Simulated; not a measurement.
# Heat capacity of BP from its phonons

BP in the cubic space group F4̄3m, with a = 4.493 Å. The phonons behind the curve were computed with LDA by density-functional perturbation theory on 4 × 4 × 4 wavevectors (a plane-wave cutoff of 1034 eV and 8 × 8 × 8 k-points).

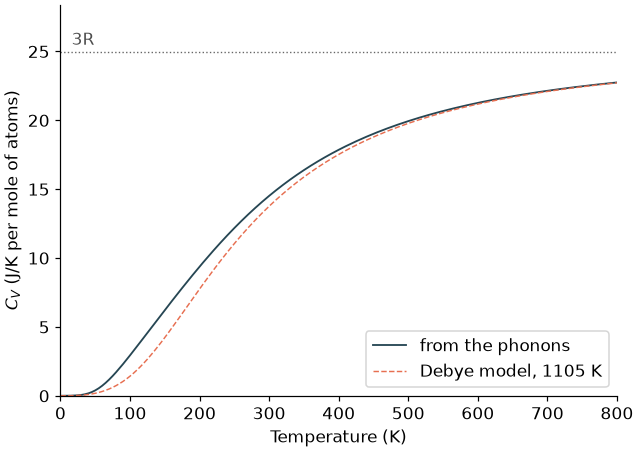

At 300 K the heat capacity is 14.5 J/K per mole of atoms, 58 % of the classical 3R = 24.9. Half of 3R is reached at 256 K and 90 % at 746 K. The highest phonon frequency is 826 cm⁻¹, which corresponds to 1188 K: far below that temperature the stiffest modes are hardly excited. The dashed line is a Debye model with 1105 K, taken from the second moment of the spectrum. It departs most near 145 K, where it is 2.0 J/K lower than the sum over the computed modes. The calculation is harmonic and at constant volume, so a measured heat capacity at constant pressure lies somewhat higher at high temperature.

The run (DFPT phonons, LDA, BP, 2 atoms, k-mesh 8×8×8, cutoff 1034 eV, q-mesh 4×4×4) took 3.5 min on 2 threads of Arm Neoverse N1, shared host.
